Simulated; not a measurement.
# Formation energy and levels of the vacancy V_F in MgF2 (P4_2/mnm)

Charge states of V_F in MgF2 (P4_2/mnm), set against the band edges. Model: a cell of 36 host atoms with 1 F taken out.

Method: place-levels on PBEsol runs: charge-transition levels and formation energies with image-charge correction and potential alignment at the atomic sites; PAW set soft_1.

## (1) Starting point

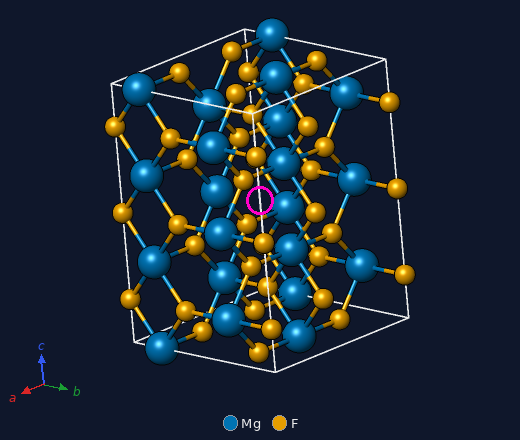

The starting structure, seen slightly off an axis (magnesium blue, fluorine orange). A ring marks the centre wherever it is empty. Some periodic images of atoms are drawn too.

The cell holds 35 atoms: 12 Mg and 23 F. Cell: a = 6.561 Å, b = 6.561 Å, c = 9.191 Å, α = 90.0°, β = 90.0°, γ = 90.0°. It derives from MgF2 (space group P4_2/mnm). Nearest the centre at fractional (0.500, 0.303, 0.500): Mg14 at 1.99 Å, Mg16 at 2.00 Å, Mg27 at 2.00 Å, F20 at 2.58 Å, F17 at 2.82 Å, F22 at 2.82 Å, F28 at 2.82 Å, F33 at 2.82 Å.

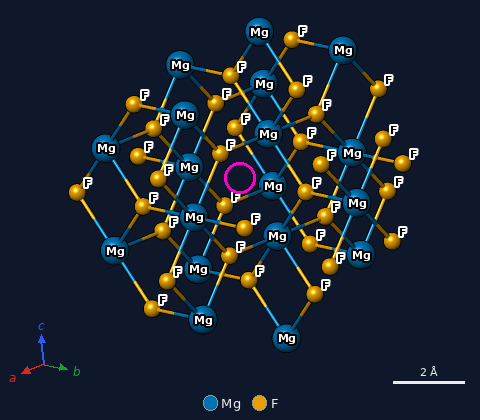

The atoms within 5 Å of the centre. A ring marks the centre wherever it is empty.

Screening for the image-charge correction: ε∞ = (2.03, 2.03, 2.06), ε0 = (5.73, 5.73, 4.84), from a response run on this crystal (DFPT, PBEsol) at that run's own cell.

The cell's shortest repeat is 6.6 Å.

## (2) What was run first

A transition level is the Fermi level at which two charge states cost the same, so each charge needs its own total energy, at its own relaxed structure.

Each atom starts 0.05 Å or so off its site in a random direction: a symmetric start keeps its symmetry, and would miss off-centre moves and Jahn–Teller distortions. Forces are taken at one point at (¼, ¼, ¼). The cell holds 1 electron more than the neutral one, with a uniform background that keeps it neutral on the whole.

The sampling was tested on the host first: at the k-points planned (1x1x1 shifted 0.25 0.25 0.25) its energy lies 0.000 eV an atom from the dense-mesh value, under the bound of 0.02 eV set for this test; that bounds the host's error, not the defect's.

One state's input; the others differ in charge, spin, start and seed, and in occupations where the table says so.

Contents of qm1.relax/input.yaml:

```yaml
crystal:
  lattice:
    - [4.63936861, 4.63936861, 0.0]
    - [-4.63936861, 4.63936861, 0.0]
    - [0.0, 0.0, 9.19092355]
  atoms:
    - { symbol: Mg, position: [0.0, 0.5, 0.16666667] }
    - { symbol: Mg, position: [0.5, 0.0, 0.16666667] }
    - { symbol: Mg, position: [0.0, 0.0, 0.0] }
    - { symbol: Mg, position: [0.5, 0.5, 0.0] }
    - { symbol: F, position: [0.19653738, 0.5, 0.0] }
    - { symbol: F, position: [0.69653738, 0.0, 0.0] }
    - { symbol: F, position: [0.0, 0.19653738, 0.16666667] }
    - { symbol: F, position: [0.5, 0.69653738, 0.16666667] }
    - { symbol: F, position: [0.30346262, 0.0, 0.0] }
    - { symbol: F, position: [0.80346262, 0.5, 0.0] }
    - { symbol: F, position: [0.0, 0.80346262, 0.16666667] }
    - { symbol: F, position: [0.5, 0.30346262, 0.16666667] }
    - { symbol: Mg, position: [0.0, 0.5, 0.5] }
    - { symbol: Mg, position: [0.5, 0.0, 0.5] }
    - { symbol: Mg, position: [0.0, 0.0, 0.33333333] }
    - { symbol: Mg, position: [0.5, 0.5, 0.33333333] }
    - { symbol: F, position: [0.19653738, 0.5, 0.33333333] }
    - { symbol: F, position: [0.69653738, 0.0, 0.33333333] }
    - { symbol: F, position: [0.0, 0.19653738, 0.5] }
    - { symbol: F, position: [0.5, 0.69653738, 0.5] }
    - { symbol: F, position: [0.30346262, 0.0, 0.33333333] }
    - { symbol: F, position: [0.80346262, 0.5, 0.33333333] }
    - { symbol: F, position: [0.0, 0.80346262, 0.5] }
    - { symbol: Mg, position: [0.0, 0.5, 0.83333333] }
    - { symbol: Mg, position: [0.5, 0.0, 0.83333333] }
    - { symbol: Mg, position: [0.0, 0.0, 0.66666667] }
    - { symbol: Mg, position: [0.5, 0.5, 0.66666667] }
    - { symbol: F, position: [0.19653738, 0.5, 0.66666667] }
    - { symbol: F, position: [0.69653738, 0.0, 0.66666667] }
    - { symbol: F, position: [0.0, 0.19653738, 0.83333333] }
    - { symbol: F, position: [0.5, 0.69653738, 0.83333333] }
    - { symbol: F, position: [0.30346262, 0.0, 0.66666667] }
    - { symbol: F, position: [0.80346262, 0.5, 0.66666667] }
    - { symbol: F, position: [0.0, 0.80346262, 0.83333333] }
    - { symbol: F, position: [0.5, 0.30346262, 0.83333333] }
  host:
    repeats: [1, 1, 3]
    atoms:
      - { symbol: Mg, position: [0.0, 0.5, 0.5] }
      - { symbol: Mg, position: [0.5, 0.0, 0.5] }
      # ... 10 more atoms of the perfect host
total_charge: -1
basis:
  ecutwfc: 420
  xc_grid: 2
hamiltonian:
  xc: pbesol
  pseudopotentials: { kind: paw, paw: { folder: soft_1 }, xc_functional: pbe }
kpoints:
  mp_grid: { grid: [1, 1, 1], shift: [0.25, 0.25, 0.25] }
scf:
  occupations: { method: fixed }
  max_iter: 80
output:
  forces: true
  charged_corrections:
    epsilon: [2.03, 2.03, 2.06]
    static_epsilon: [5.73, 5.73, 4.84]
    defect_position: [0.5, 0.303463, 0.5]
relax:
  f_tol: 0.02
  max_steps: 80
  random_displacement: { amplitude: 0.05, seed: 1210 }
checkpoint:
  write: "../qm1.relax.run"
  compress: false
  write_wavefunctions: true
  write_every: 100000
```

The run is started by

```sh
$ dft run input.yaml --threads 4 --pin off --max-ram 7536MiB --backend cpu --events-out ev --progress --plain --runs-dir out
```

The relaxed structure is kept and the sampling changed to a 2×2×2 shifted mesh.

The run of this state that the levels use, under PBEsol:

Contents of qm1.point/input.yaml:

```yaml
crystal:
  checkpoint: "../qm1.relax.run"
  host: checkpoint
total_charge: -1
basis:
  ecutwfc: 420
  xc_grid: 2
hamiltonian:
  xc: pbesol
  pseudopotentials: { kind: paw, paw: { folder: soft_1 }, xc_functional: pbe }
kpoints:
  mp_grid: { grid: [2, 2, 2], shift: [0.5, 0.5, 0.5] }
scf:
  occupations: { method: fermi_dirac, width: 0.01 }
  max_iter: 80
output:
  forces: true
  eigenvalues: true
  charged_corrections:
    epsilon: [2.03, 2.03, 2.06]
    static_epsilon: [5.73, 5.73, 4.84]
    defect_position: [0.5, 0.303463, 0.5]
  eigenstates: { localisation: true }
  populations: true
  band_densities: [{ bands: [v1, v1] }, { bands: [c1, c1] }]
  write_density: true
  write_potential: true
  volumetric_format: npy
checkpoint:
  read: "../qm1.relax.run"
  write: "../qm1.point.run"
  compress: false
  write_wavefunctions: false
  write_every: 100000
```

Relaxations under PBEsol at one point at (¼, ¼, ¼); times on 4 threads of Arm Neoverse V1, shared host:

```tsv
charge	moment (μB)	occupations	outcome	steps	largest displacement against the far atoms (Å)	time
−1	0	fixed	converged	6	0.26	15 s
0	1	fixed	converged	4	0.02	21 s
+1	0	fixed	converged	4	0.33	12 s
```

Single points under PBEsol at a 2×2×2 shifted mesh; times on 4 threads of Arm Neoverse V1, shared host:

```tsv
charge	moment (μB)	occupations	outcome	time
−1	0	fermi-dirac	converged	15 s
0	1	fermi-dirac	converged	33 s
+1	0	fermi-dirac	converged	14 s
```

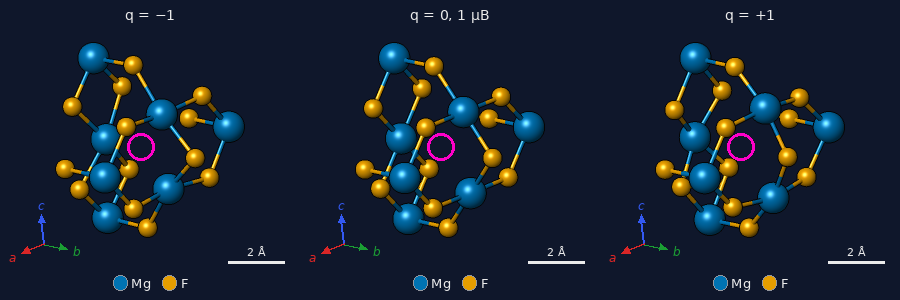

The structures near the centre after relaxation with PBEsol, by charge. A ring marks the centre wherever it is empty.

Distances (Å) from the ideal centre to the nearest atoms after relaxation with PBEsol:

```tsv
charge	moment (μB)	1.	2.	3.	4.	5.	6.
−1	0	Mg 1.74	Mg 1.86	Mg 1.87	F 2.70	F 2.87	F 2.88
0	1	Mg 2.00	Mg 2.01	Mg 2.01	F 2.56	F 2.82	F 2.82
+1	0	Mg 2.20	Mg 2.22	Mg 2.30	F 2.32	F 2.75	F 2.76
```

## (3) Placing the levels, PBEsol

A charged cell interacts with its images and the background, and its potential has another zero than the host's. place-levels removes the first by a point-charge model, screened by the static dielectric constant since the ions have relaxed around the charge, and the second by comparing potentials at atoms far from the defect.

The host is a run of the defect-free crystal in the same cutoffs, grids and k-points, so that basis and sampling errors cancel in part in the differences. Its band edges come from a run of the primitive cell that searches the zone for them. Chemical potentials are energies per atom of F (F2 molecule), run with the same functional and cutoff.

Contents of levels.point.yaml:

```yaml
host:
  run: host.point.run
  levels_from: { run: edges.point.run }
states: [qm1.point.run, q0_M1.point.run, qp1.point.run]
geometry_from:
  qm1.point.run: qm1.relax.run
  q0_M1.point.run: q0_M1.relax.run
  qp1.point.run: qp1.relax.run
  host.point.run: host.relax.run
chemical_potentials:
  F:
    energy: -797.650638
    dataset: "<sha256 of the dataset>"
epsilon: [2.03, 2.03, 2.06]
static_epsilon: [5.73, 5.73, 4.84]
vertical:
  - { from: qm1.point.run, to: qm1.point_neutral.run }
  - { from: qp1.point.run, to: qp1.point_neutral.run }
```

The run is started by

```sh
$ dft place-levels levels.point.yaml -- --threads 4 --pin off --max-ram 7536MiB
```

Numbers of over 12 decimals in the logs are rounded to 6 here.

The log of the run:

```text
[... repeated set-up lines and file paths are left out, and long positions are rounded to six places ...]
(+1/0) 5.140 eV above the valence edge, 1.747 eV under the conduction edge
(0/-1) 6.466 eV above the valence edge, 0.421 eV under the conduction edge
formation energy of charge +1: +1.641 eV with the Fermi level at the valence edge
formation energy of charge 0: +6.781 eV with the Fermi level at the valence edge
formation energy of charge -1: +13.248 eV with the Fermi level at the valence edge
vertical -1 to 0: no energy, since no alignment is typed
  the change from vertical[0].from (qm1.point.run) to vertical[0].to (qm1.point_neutral.run): by its potential at epsilon [2.03, 2.03, 2.06] it stands at 0.500 0.307 0.501, with an rms radius of about 1.8 Å (0.9 1.0 1.1 Å across the planes of the cell's [...]
vertical +1 to 0: no energy, since no alignment is typed
  the change from vertical[1].from (qp1.point.run) to vertical[1].to (qp1.point_neutral.run): by its potential at epsilon [2.03, 2.03, 2.06] it stands at 0.501 0.307 0.499, with an rms radius of about 2.1 Å (1.0 1.2 1.4 Å across the planes of the cell's [...]
  edges by pbesol of host.levels_from (edges.point.run), its mesh sampled to repeats of 27.57 Å (the valence edge +0.162 eV and the conduction edge -0.926 eV from those of the host's own run), gap 6.887 eV; the host is sampled to repeats of 18.56 Å
  the defect's cells are sampled to repeats of 18.56 Å, like sampling
  charge +1: -41418.3011 eV with its correction of +0.417 eV, at epsilon [5.73, 5.73, 4.84], aligned at sites: -0.0630 eV, mean over 21 atomic sites at or beyond 3.28 Å from the defect at [0.5000, 0.3035, 0.5000], with +0.107751 for the charge's moments and [...]
  charge 0: +0.000 eV for its dipole among its images, +0.000 omitted
  charge -1: -41402.2845 eV with its correction of +0.698 eV, at epsilon [5.73, 5.73, 4.84], aligned at sites: -0.2176 eV, mean over 21 atomic sites at or beyond 3.28 Å from the defect at [0.5000, 0.3035, 0.5000], with -0.068363 for the charge's moments and [...]
  of states[2] (qp1.point.run): it parts from the run at its places by a charge that spreads by about 1.2 Å along one vector (1.1 Å or more is wide), by its potential at epsilon [2.03, 2.03, 2.06], taken for that of held ions (one typed too small widens it), [...]
  of states[1] (q0_M1.point.run): stability_check_not_made
  of states[0] (qm1.point.run): its alignment with the host at atomic sites is doubtful: the mean over the far sites moves by -0.1042 eV from their farther parts to their nearer, more than 0.05 eV. [...]
  of vertical[0].from (qm1.point.run): its displacements don't fall off away from the defect: farther atoms stand 0.025 Å off the host's places. [...]
  of vertical[0].to (qm1.point_neutral.run): its displacements don't fall off away from the defect: farther atoms stand 0.025 Å off the host's places. [...]
  of vertical[1].from (qp1.point.run): its displacements don't fall off away from the defect: farther atoms stand 0.029 Å off the host's places. [...]
  of vertical[1].to (qp1.point_neutral.run): its displacements don't fall off away from the defect: farther atoms stand 0.029 Å off the host's places. [...]
```

Elapsed: 0.31 s, on 4 threads of Arm Neoverse V1, shared host.

Levels between the charges placed, in eV above the valence top:

```tsv
	gap (eV)	(+1/0)	(0/−1)
PBEsol	6.89	5.14	6.47
```

Corrections by state:

```tsv
charge	moment (μB)	image terms and alignment (eV)	band filling (eV)	ε used	over the lowest of its charge, as the program ranks them, band filling apart (eV)
+1	0.0	0.417	-	principal values (4.84, 5.73, 5.73)	0.000
0	1.0	0.000	-	-	0.000
−1	0.0	0.698	-	principal values (4.84, 5.73, 5.73)	0.000
```

The charged structures listed were also run neutral, and place-levels reads from each pair, by the potential or the spins, how wide the charge is by which they differ; that can be the carrier of either run.

```tsv
charge	rms radius (Å)	spread where it is widest against the cell (Å)	wide from (Å)	reading
+1	2.1	1.22	1.14	wide
−1	1.8	1.01	1.14	narrow
```

The neutral runs of these pairs need not share the spin of the lowest neutral state, and very wide values only mean spread over the cell.

From the program's caveats on the states, each cut to its opening words:

- charge +1: it parts from the run at its places by a charge that spreads by about 1.2 Å along one vector (1.1 Å or more is wide), by its potential at epsilon [2.03, 2.03, [...]
- charge +1: its alignment with the host at atomic sites is doubtful: the mean over the far sites moves by +0.0519 eV from their farther parts to their nearer, more than [...]
- charge +1: the far atoms show a dipole or second moment of the defect's charge, for which the correction takes or leaves out 0.108 eV: further moments aren't read, and [...]
- charge +1: its displacements don't fall off away from the defect: farther atoms stand 0.029 Å off the host's places
- charge 0 (1 μB): flagged: stability check not made
- charge −1: its alignment with the host at atomic sites is doubtful: the mean over the far sites moves by -0.1042 eV from their farther parts to their nearer, more than [...]
- charge −1: the far atoms show a dipole or second moment of the defect's charge, for which the correction takes or leaves out 0.068 eV: further moments aren't read, and [...]
- charge −1: its displacements don't fall off away from the defect: farther atoms stand 0.025 Å off the host's places

The host's formation energy from the elements is -3.531 eV per atom; it sets how far the chemical potentials can move.

Limit set by the element alone; other compounds of these elements are not counted. Chemical potentials from the elements' reference states: F 0.00 eV, Mg -10.59 eV. Formation energies (F-rich), with the Fermi level at the valence top and at the conduction bottom (gap 6.89 eV):

```tsv
charge	at valence top (eV)	at conduction bottom (eV)	correction included (eV)
+1	1.64	8.53	0.42
0	6.78	6.78	0.00
−1	13.25	6.36	0.70
```

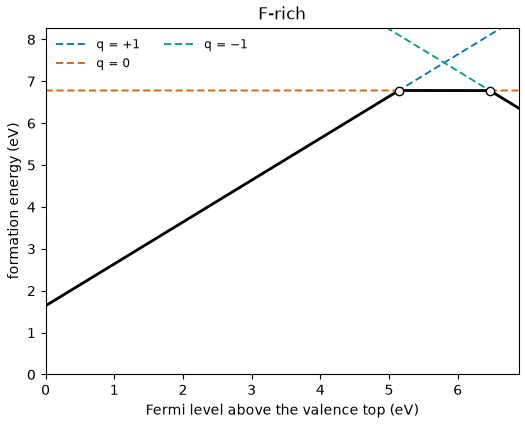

Formation energy against Fermi level; the thick line follows the lowest charge state and circles mark the transition levels.

Limit set by the element alone; other compounds of these elements are not counted. Chemical potentials from the elements' reference states: Mg 0.00 eV, F -5.30 eV. Formation energy by charge state (Mg-rich; gap 6.89 eV):

```tsv
charge	at valence top (eV)	at conduction bottom (eV)	correction included (eV)
+1	-3.66	3.23	0.42
0	1.48	1.48	0.00
−1	7.95	1.06	0.70
```

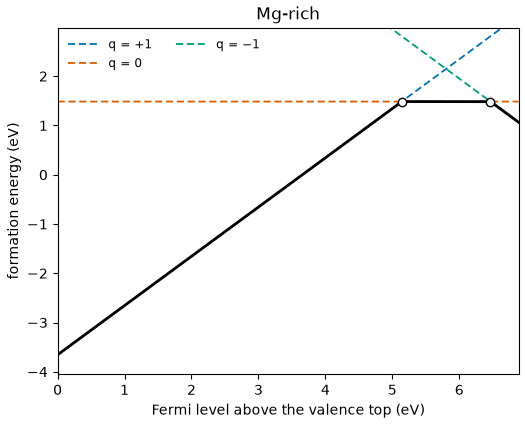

Formation energy against Fermi level; the thick line follows the lowest charge state and circles mark the transition levels.

The charge transition levels (eV, zero at the valence-band top of the host):

```tsv
	conduction bottom	valence top
V_F	6.89	0.00
```

```tsv
	level	energy (eV)
V_F	(+1/0)	5.14
V_F	(0/−1)	6.47
```

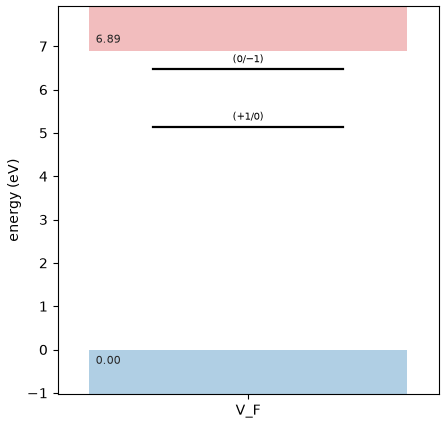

Charge transition levels. Shaded: valence and conduction bands.

## (4) The same at the relaxations' own k-points

The relaxations' own energies give the levels at their sampling, for comparison.

Contents of levels.relax_mesh.yaml:

```yaml
host:
  run: host.relax.run
  levels_from: { run: edges.relax.run }
states: [qm1.relax.run, q0_M1.relax.run, qp1.relax.run]
chemical_potentials:
  F:
    energy: -797.650638
    dataset: "<sha256 of the dataset>"
```

The run is started by

```sh
$ dft place-levels levels.relax_mesh.yaml -- --threads 4 --pin off --max-ram 7536MiB
```

The log of the run:

```text
(+1/0) 5.140 eV above the valence edge, 1.747 eV under the conduction edge
(0/-1) 6.466 eV above the valence edge, 0.421 eV under the conduction edge
formation energy of charge +1: +1.641 eV with the Fermi level at the valence edge
formation energy of charge 0: +6.781 eV with the Fermi level at the valence edge
formation energy of charge -1: +13.248 eV with the Fermi level at the valence edge
  edges by pbesol of host.levels_from (edges.relax.run), its mesh sampled to repeats of 27.57 Å (the valence edge +0.162 eV and the conduction edge -0.926 eV from those of the host's own run), gap 6.887 eV; the host is sampled to repeats of 9.28 Å
[... the lines on each state left out ...]
```

Run time: 0.12 s. Hardware: 4 threads.

Levels between neighbouring charges, in eV above the valence top:

```tsv
	gap (eV)	(+1/0)	(0/−1)
one point at (¼, ¼, ¼)	6.89	5.14	6.47
a 2×2×2 shifted mesh	6.89	5.14	6.47
```

Going from one point at (¼, ¼, ¼) to a 2×2×2 shifted mesh moves the levels that carry no band-filling term by up to 0.00 eV and formation energies against the elements by up to 0.00 eV.

## (5) What came out

| Item | Value |
| --- | --- |
| gap of the host | 6.89 eV (PBEsol) |
| level (plus 1/0) | 5.14 eV above the valence top |
| level (0/minus 1) | 6.47 eV above the valence top |
| lowest of the charges placed, just above the valence top (0.02 eV) | +1 |
| lowest of the charges placed, just below the conduction bottom (0.02 eV) | −1 |
| lowest formation energy at mid-gap of the charges run, F-rich | 5.08 eV |
| lowest formation energy at mid-gap of the charges run, Mg-rich | -0.21 eV |

What this shows: Of the charges placed (−1, 0 and +1), the lowest changes at 5.14 eV (+1/0) and 6.47 eV (0/−1) above the valence top, in a gap of 6.89 eV. (0/−1) lies nearer to a band edge than the share of the finite-size correction in it (0.70 eV), and that correction holds for a localised charge alone. Charges above +1 and below −1 were not placed, so these runs say nothing of levels that involve them. States placed: +1 at 0 μB; 0 at 1 μB; −1 at 0 μB. Other spin states or structures, where not listed, weren't placed. Going from one point at (¼, ¼, ¼) to a 2×2×2 shifted mesh moves the levels that carry no band-filling term by up to 0.00 eV and formation energies against the elements by up to 0.00 eV. The program doubts the alignment of potentials for at least one state, a sign that the cell is small. Limits: the images are only 6.6 Å apart; PBEsol makes the gap too small and tends to spread out bound carriers; where a gas molecule sets a chemical potential or the host's formation energy, its binding is uncorrected.

[Logs are printed without paths, hosts, clocks, repeated set-up lines and the standing remarks that a program may print on its own settings, such as how far it seeks lower states.]

[Hosts, paths, dates, database ids (printed as entryN), source tags and the programs' standing remarks are cut or masked in the printed files.]

[Where a table of states has a column of steps, it counts the stored structures, which are thinned; the runs took as many ionic steps or more.]

[A defect's name tells the site on which it was built; relaxed atoms can leave that site.]

[For some hosts the program warned that the k-mesh of the response run may be too coarse for force constants and the static dielectric constant; such warnings are not shown here.]
